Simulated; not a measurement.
# Where the states of a Be(100) film live

A film of Be (space group P6₃/mmc) with (100) faces, 16 atomic planes thick (a = 2.285 Å and b = 3.584 Å in the plane). The left map weighs each state by its share in the outer layers of one face and the vacuum above them, the right one by its share in a slice in the middle. Computed with PBEsol (a plane-wave cutoff of 420 eV and 16 × 10 × 1 k-points). Zero is the Fermi level.

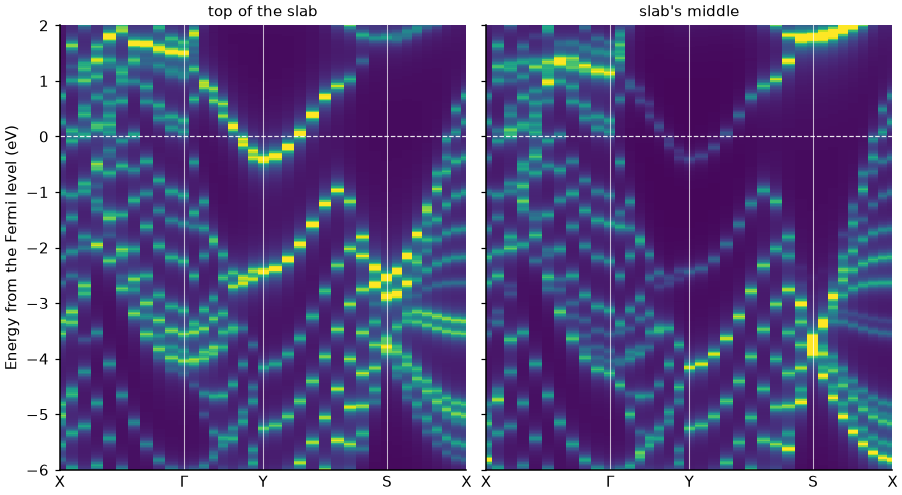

Of the levels at the labelled points, these lie mostly in the outer regions and hardly in the middle one:

```
point  energy (eV)  weight in the two outer regions (%)  weight in the middle region (%)
    S        −2.88                                   99                                0
    S        −2.54                                   97                                0
    Y        −0.41                                   88                                3
    Y        −2.44                                   78                                6
```

That is how surface states and resonances show up in a slab. For comparison, half of all levels shown have more than 37 % of their weight in the outer regions and more than 25 % in the middle one.

Bulk bands come out as bundles of lines, one for each standing wave across the film, where a thick crystal would show a filled area. For this picture levels are drawn 100 meV wide (full width at half height), and joined by number between the computed points, so a crossing can look like a narrow gap; bright means much weight. Each panel has its own colour scale. Spin–orbit coupling is left out.

Cost of the run (SCF, states at listed k-points, fields at the nuclei and DOS, PBEsol, Be, 16 atoms, k-mesh 16×10×1, cutoff 420 eV): 13 s of wall time on 4 threads of Arm Neoverse V2, shared host.
